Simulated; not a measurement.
# BNH3 (quartet): one geometry, many settings at distance B1–H4 along a hydrogen transfer = 1.110 Å

What do other methods and options give for BNH3 (quartet) at this geometry, and how long do they take?

The runs use an electronic-structure code, Gaussian basis; the settings change from run to run.

16 further runs of the same task are left out: 8 for a known fault of the program, 4 that didn't finish, 4 set aside as unsound or not needed.

## (1) The geometry

The geometry derives from fragments relaxed apart (PBE0/def2-TZVP) and kept rigid, so it is no stationary point. A hydrogen atom is moved between rigid fragments.

5 atoms, charge 0, spin multiplicity 4.

Atoms are counted from 1 here; the program's logs count them from 0.

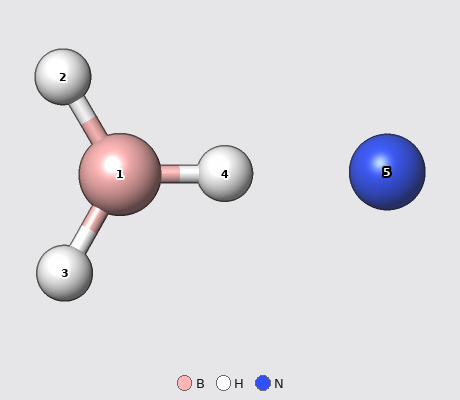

The geometry (boron pink, hydrogen white, nitrogen blue); atoms are numbered from 1 in the order of the file.

## (2) HF/cc-pVDZ

in.yaml

```yaml
crystal:
  periodic: [false, false, false]
  atoms:
    - {symbol: B, position_ang: [-1.421720, 0.000000, 0.000000]}
    - {symbol: H, position_ang: [-2.018453, 1.033571, 0.000000]}
    - {symbol: H, position_ang: [-2.018453, -1.033571, 0.000000]}
    - {symbol: H, position_ang: [-0.311720, 0.000000, 0.000000]}
    - {symbol: N, position_ang: [1.410280, 0.000000, 0.000000]}
basis:
  gaussian: {orbitals: cc-pVDZ}
magnetization: {spin_polarized: false, initial_magnetization: 3}
hamiltonian: {xc: hf}
output: {orbitals: {seedname: orbitals}}
```

On the command line:

```console
$ dft run in.yaml --threads 1 --pin off --events-out ev --progress --plain --max-ram 2393MiB
```

Standard output:

```text
Functional definition: HF
  name "HF"
  cite "Fock, Z. Phys. 61, 126 (1930) doi:10.1007/BF01340294"
  parent pbe
  exchange = exact_x
  correlation = 0
395 factors; integrals over basis functions are off by at most 1.7e-3 eV
mean field evaluation 1: about -2195.4839 eV, gradient 1.3e1 eV
mean field evaluation 2: about -2195.4839 eV, gradient 1.3e1 eV
mean field evaluation 4: about -2197.2780 eV, gradient 1.8e0 eV
mean field evaluation 8: about -2197.3223 eV, gradient 2.4e-4 eV
mean field -2197.32228497 eV, -80.7501045741 hartree, gradient 2.6e-5 eV, S^2 3.750000; 0 other end points of the search recorded, 0 dependent functions left out
reference -2197.32228497 eV, -80.7501045741 hartree; 9, 6 occupied and 34, 37 virtual orbitals, 395 factors
Total energy: -2197.32228497 eV, -80.7501045741 hartree
```

It took 0.18 s on 1 thread of Arm Neoverse V1, shared host.

## (3) BCCD(T) on ROHF/6-31G*

in.yaml: that of step 2 with these lines changed.

```diff
@@ -9,5 +9,5 @@
 basis:
-  gaussian: {orbitals: cc-pVDZ}
+  gaussian: {orbitals: "6-31G*"}
 magnetization: {spin_polarized: false, initial_magnetization: 3}
-hamiltonian: {xc: hf}
-output: {orbitals: {seedname: orbitals}}
+correlation: {method: bccd_t, electrons: all}
+accuracy: high
```

Same command.

Standard output (excerpt; [...] marks lines left out):

```text
Functional definition: HF
  name "HF"
  cite "Fock, Z. Phys. 61, 126 (1930) doi:10.1007/BF01340294"
  parent pbe
[...]
707 factors; integrals over basis functions are off by at most 3.2e-9 eV
[...]
mean field -2197.15833343 eV, -80.7440794663 hartree, gradient 1.2e-8 eV, S^2 3.750000; 0 other end points of the search recorded, 0 dependent functions left out
reference -2197.15833343 eV, -80.7440794663 hartree; 9, 6 occupied and 27, 30 virtual orbitals, 707 factors
second order -4.28406616 eV of doubles, -0.06665266 eV of singles
cycle   1  -5.09207365 eV  change   -7.4e-1 eV  update   5.2e-2
[...]
cycle  21  -5.31078324 eV  change   8.8e-11 eV  update  8.1e-10
perturbative correction -0.07189036 eV, -0.0026419220 hartree
Total energy: -2202.54100703 eV, -80.9418890726 hartree
```

Wall time 2.4 s (1 thread of Arm Neoverse V1, shared host).

From the report: correlation -5.3827 eV; largest double amplitude 0.04.

## (4) CCSD(T) on UHF/6-31G*

in.yaml: that of step 3 with these lines changed.

```diff
@@ -10,4 +10,4 @@
   gaussian: {orbitals: "6-31G*"}
-magnetization: {spin_polarized: false, initial_magnetization: 3}
-correlation: {method: bccd_t, electrons: all}
-accuracy: high
+magnetization: {spin_polarized: true, initial_magnetization: 3}
+correlation: {method: ccsd_t, electrons: valence, diis_vectors: 2}
+output: {forces: true}
```

Same command.

Standard output (excerpt; [...] marks lines left out):

```text
Functional definition: HF
  name "HF"
  cite "Fock, Z. Phys. 61, 126 (1930) doi:10.1007/BF01340294"
  parent pbe
[...]
370 factors; integrals over basis functions are off by at most 6.3e-4 eV
[...]
mean field -2197.25937002 eV, -80.7477924923 hartree, gradient 1.5e-6 eV, S^2 3.756741; 0 other end points of the search recorded, 0 dependent functions left out
2 core orbitals not correlated: weight in the atoms' cores, before any rotation towards them, 1.000 or more for the frozen orbitals, at most 0.000 for the correlated occupied ones
reference -2197.25937002 eV, -80.7477924923 hartree; 7, 4 occupied and 27, 30 virtual orbitals, 370 factors
second order -4.07322030 eV of doubles, -0.00000000 eV of singles
cycle   1  -4.78875873 eV  change   -7.2e-1 eV  update   5.1e-2
[...]
cycle  14  -5.02641299 eV  change   -3.9e-7 eV  update   1.7e-6
perturbative correction -0.06655857 eV, -0.0024459822 hartree
[...]
Total energy: -2202.35234157 eV, -80.9349557448 hartree
Atom 0 at    -1.421720     0.000000     0.000000 Å, force    -2.844066     0.000000     0.000000 eV/Å
Atom 1 at    -2.018453     1.033571     0.000000 Å, force    -0.117708     0.075736     0.000000 eV/Å
Atom 2 at    -2.018453    -1.033571     0.000000 Å, force    -0.117708    -0.075736    -0.000000 eV/Å
Atom 3 at    -0.311720     0.000000     0.000000 Å, force     1.371219     0.000000    -0.000000 eV/Å
Atom 4 at     1.410280     0.000000     0.000000 Å, force     1.708264     0.000000     0.000000 eV/Å
Dipole moment:    -0.007142     0.000000    -0.000000 e Å
```

Run time: 1.9 s. Hardware: 1 thread of Arm Neoverse V1, shared host.

From the report: ⟨S²⟩ of the determinant 3.757 (pure quartet: 3.75); correlation -5.0930 eV; T1 0.009; largest double amplitude 0.04.

## (5) CASSCF(3,8)/def2-SVP

in.yaml: that of step 4 with these lines changed.

```diff
@@ -9,5 +9,5 @@
 basis:
-  gaussian: {orbitals: "6-31G*"}
-magnetization: {spin_polarized: true, initial_magnetization: 3}
-correlation: {method: ccsd_t, electrons: valence, diis_vectors: 2}
+  gaussian: {orbitals: def2-SVP}
+magnetization: {spin_polarized: false, initial_magnetization: 3}
+correlation: {active_space: {window: {electrons: 3, orbitals: 8}, states: [{multiplicity: 4, weights: [1, 0.5]}], root: 0}}
 output: {forces: true}
```

The command is unchanged.

Standard output (excerpt; [...] marks lines left out):

```text
Functional definition: HF
  name "HF"
  cite "Fock, Z. Phys. 61, 126 (1930) doi:10.1007/BF01340294"
  parent pbe
[...]
769 factors; integrals over basis functions are off by at most 2.2e-7 eV
[...]
mean field -2195.25565497 eV, -80.6741573225 hartree, gradient 3.1e-6 eV, S^2 3.750000; 0 other end points of the search recorded, 0 dependent functions left out
reference -2195.25565497 eV, -80.6741573225 hartree; 9, 6 occupied and 34, 37 virtual orbitals, 769 factors
state -2195.07059687 eV, -80.6673565628 hartree
state -2187.01208696 eV, -80.3712117859 hartree
[...]
Total energy: -2195.07059687 eV, -80.6673565628 hartree
Atom 0 at    -1.421720     0.000000     0.000000 Å, force    -1.945936    -0.000000    -0.000000 eV/Å
Atom 1 at    -2.018453     1.033571     0.000000 Å, force    -0.276349     0.058683     0.000000 eV/Å
Atom 2 at    -2.018453    -1.033571     0.000000 Å, force    -0.276349    -0.058683    -0.000000 eV/Å
Atom 3 at    -0.311720     0.000000     0.000000 Å, force     0.001132     0.000000    -0.000000 eV/Å
Atom 4 at     1.410280     0.000000     0.000000 Å, force     2.497502     0.000000     0.000000 eV/Å
Dipole moment:     0.198376    -0.000000    -0.000000 e Å
```

It took 3.2 s on 1 thread of Arm Neoverse V1, shared host.

From the report: 56 determinants; active occupations (of the averaged states) 0.99, 0.99, 0.66, 0.33, 0.01, 0.01, 0.00, 0.00.

## (6) NEVPT2(5,4)/cc-pVDZ

in.yaml: that of step 5 with these lines changed.

```diff
@@ -9,5 +9,4 @@
 basis:
-  gaussian: {orbitals: def2-SVP}
+  gaussian: {orbitals: cc-pVDZ}
 magnetization: {spin_polarized: false, initial_magnetization: 3}
-correlation: {active_space: {window: {electrons: 3, orbitals: 8}, states: [{multiplicity: 4, weights: [1, 0.5]}], root: 0}}
-output: {forces: true}
+correlation: {method: sc_nevpt2, electrons: valence, active_space: {window: {electrons: 5, orbitals: 4}}}
```

Same command.

Standard output:

```text
Functional definition: HF
  name "HF"
  cite "Fock, Z. Phys. 61, 126 (1930) doi:10.1007/BF01340294"
  parent pbe
  exchange = exact_x
  correlation = 0
395 factors; integrals over basis functions are off by at most 1.7e-3 eV
mean field evaluation 1: about -2195.4839 eV, gradient 1.3e1 eV
mean field evaluation 2: about -2195.4839 eV, gradient 1.3e1 eV
mean field evaluation 4: about -2197.2780 eV, gradient 1.8e0 eV
mean field evaluation 8: about -2197.3223 eV, gradient 2.4e-4 eV
mean field -2197.32228497 eV, -80.7501045741 hartree, gradient 1.1e-6 eV, S^2 3.750000; 0 other end points of the search recorded, 0 dependent functions left out
reference -2197.32228497 eV, -80.7501045741 hartree; 9, 6 occupied and 34, 37 virtual orbitals, 395 factors
state -2197.32228497 eV, -80.7501045741 hartree
state -2197.32228497 eV, -80.7501045741 hartree; corrected -2201.90329021 eV, -80.9184534116 hartree
WARN: 1 active orbitals are nearly empty or full. The corrections depend on them more than the energy does, and are more stable in an active space without them
Total energy: -2201.90329021 eV, -80.9184534116 hartree
```

It took 0.39 s on 1 thread of Arm Neoverse V1, shared host.

From the report: 2 determinants; active occupations 2.00, 1.00, 1.00, 1.00. The report marks this result as in doubt.

## (7) MP2 on ROHF/cc-pVDZ

in.yaml: that of step 6 with these lines changed.

```diff
@@ -11,2 +11,3 @@
 magnetization: {spin_polarized: false, initial_magnetization: 3}
-correlation: {method: sc_nevpt2, electrons: valence, active_space: {window: {electrons: 5, orbitals: 4}}}
+correlation: {method: mp2, electrons: outside_noble_gas}
+accuracy: high
```

The command is unchanged.

Standard output:

```text
Functional definition: HF
  name "HF"
  cite "Fock, Z. Phys. 61, 126 (1930) doi:10.1007/BF01340294"
  parent pbe
  exchange = exact_x
  correlation = 0
901 factors; integrals over basis functions are off by at most 3.5e-9 eV
mean field evaluation 1: about -2195.4839 eV, gradient 1.3e1 eV
mean field evaluation 2: about -2195.4840 eV, gradient 1.3e1 eV
mean field evaluation 4: about -2197.2780 eV, gradient 1.8e0 eV
mean field evaluation 8: about -2197.3223 eV, gradient 2.4e-4 eV
mean field -2197.32229717 eV, -80.7501050224 hartree, gradient 2.7e-8 eV, S^2 3.750000; 0 other end points of the search recorded, 0 dependent functions left out
mean field evaluation 16: about -2196.2562 eV, gradient 1.0e1 eV
2 core orbitals not correlated: weight in the atoms' cores, before any rotation towards them, 1.000 or more for the frozen orbitals, at most 0.000 for the correlated occupied ones
reference -2197.32229717 eV, -80.7501050224 hartree; 7, 4 occupied and 34, 37 virtual orbitals, 901 factors
second order -4.57497773 eV of doubles, -0.05887199 eV of singles
Total energy: -2201.95614690 eV, -80.9203958589 hartree
```

It took 0.45 s on 1 thread of Arm Neoverse V1, shared host.

## (8) BCCD(T) on UHF/def2-mTZVP

in.yaml: that of step 7 with these lines changed.

```diff
@@ -9,5 +9,6 @@
 basis:
-  gaussian: {orbitals: cc-pVDZ}
-magnetization: {spin_polarized: false, initial_magnetization: 3}
-correlation: {method: mp2, electrons: outside_noble_gas}
-accuracy: high
+  gaussian: {orbitals: def2-mTZVP}
+magnetization: {spin_polarized: true, initial_magnetization: 3}
+correlation: {method: bccd_t, electrons: all}
+scf: {lower_state_search: off}
+output: {forces: true}
```

The command is unchanged.

Standard output (excerpt; [...] marks lines left out):

```text
Functional definition: HF
  name "HF"
  cite "Fock, Z. Phys. 61, 126 (1930) doi:10.1007/BF01340294"
  parent pbe
[...]
437 factors; integrals over basis functions are off by at most 9.7e-4 eV
[...]
mean field -2197.88246176 eV, -80.7706906915 hartree, gradient 1.6e-6 eV, S^2 3.759125; 0 other end points of the search recorded, 0 dependent functions left out
reference -2197.88246176 eV, -80.7706906915 hartree; 9, 6 occupied and 38, 41 virtual orbitals, 437 factors
second order -5.14299736 eV of doubles, -0.00000000 eV of singles
cycle   1  -5.90248677 eV  change   -7.6e-1 eV  update   5.2e-2
[...]
cycle  11  -6.13697355 eV  change   -1.1e-7 eV  update   3.6e-6
perturbative correction -0.09072482 eV, -0.0033340756 hartree
[...]
Total energy: -2204.11016013 eV, -80.9995543852 hartree
Atom 0 at    -1.421720     0.000000     0.000000 Å, force    -2.729021     0.000000     0.000000 eV/Å
Atom 1 at    -2.018453     1.033571     0.000000 Å, force    -0.010901    -0.101082    -0.000000 eV/Å
Atom 2 at    -2.018453    -1.033571     0.000000 Å, force    -0.010901     0.101082     0.000000 eV/Å
Atom 3 at    -0.311720     0.000000     0.000000 Å, force     1.131584     0.000000    -0.000000 eV/Å
Atom 4 at     1.410280     0.000000     0.000000 Å, force     1.619239    -0.000000    -0.000000 eV/Å
Dipole moment:    -0.014349     0.000000    -0.000000 e Å
Checks for a lower state left out: starts, cluster_reference, orbital_swaps, neighbouring_geometries, increment
```

Wall time 8 s (1 thread of Arm Neoverse V1, shared host); peak memory 0.26 GiB.

From the report: ⟨S²⟩ of the determinant 3.759 (pure quartet: 3.75); correlation -6.2277 eV; largest double amplitude 0.03.

## (9) The runs in one table

Where basis and cores are those of an earlier UCCSDT(Q)/cc-pVDZ run (-2203.1494 eV), and the state is the same kind, the miss against it is given. † marks a result that the program doubts.

```
                                           level         correlated  functions  energy (eV)  from UCCSDT(Q) (meV)    time
                                      HF/cc-pVDZ                            43   -2197.3223                5827.1  0.18 s
                          BCCD(T) on ROHF/6-31G*                all         36   -2202.5410                         2.4 s
                           CCSD(T) on UHF/6-31G*            valence         36   -2202.3523                         1.9 s
CASSCF(3,8)/def2-SVP (lowest root of an average)                            43   -2195.0706                         3.2 s
                           NEVPT2(5,4)/cc-pVDZ †            valence         43   -2201.9033                        0.39 s
                             MP2 on ROHF/cc-pVDZ  outside noble gas         43   -2201.9561                1193.3  0.45 s
                       BCCD(T) on UHF/def2-mTZVP                all         47   -2204.1102                           8 s
```

## (10) Outcome

| quantity | value |
| --- | --- |
| runs | 7 |
| quickest | HF/cc-pVDZ, 0.18 s |
| slowest | BCCD(T) on UHF/def2-mTZVP, 8 s |

Total energies in different bases, with other cores or another treatment of relativity can't be set against each other. BCCD(T) on UHF/def2-mTZVP took 45 times as long as HF/cc-pVDZ; the jobs differ in more than the method. Hartree-Fock, CASSCF and CASCI lack dynamic correlation by design.
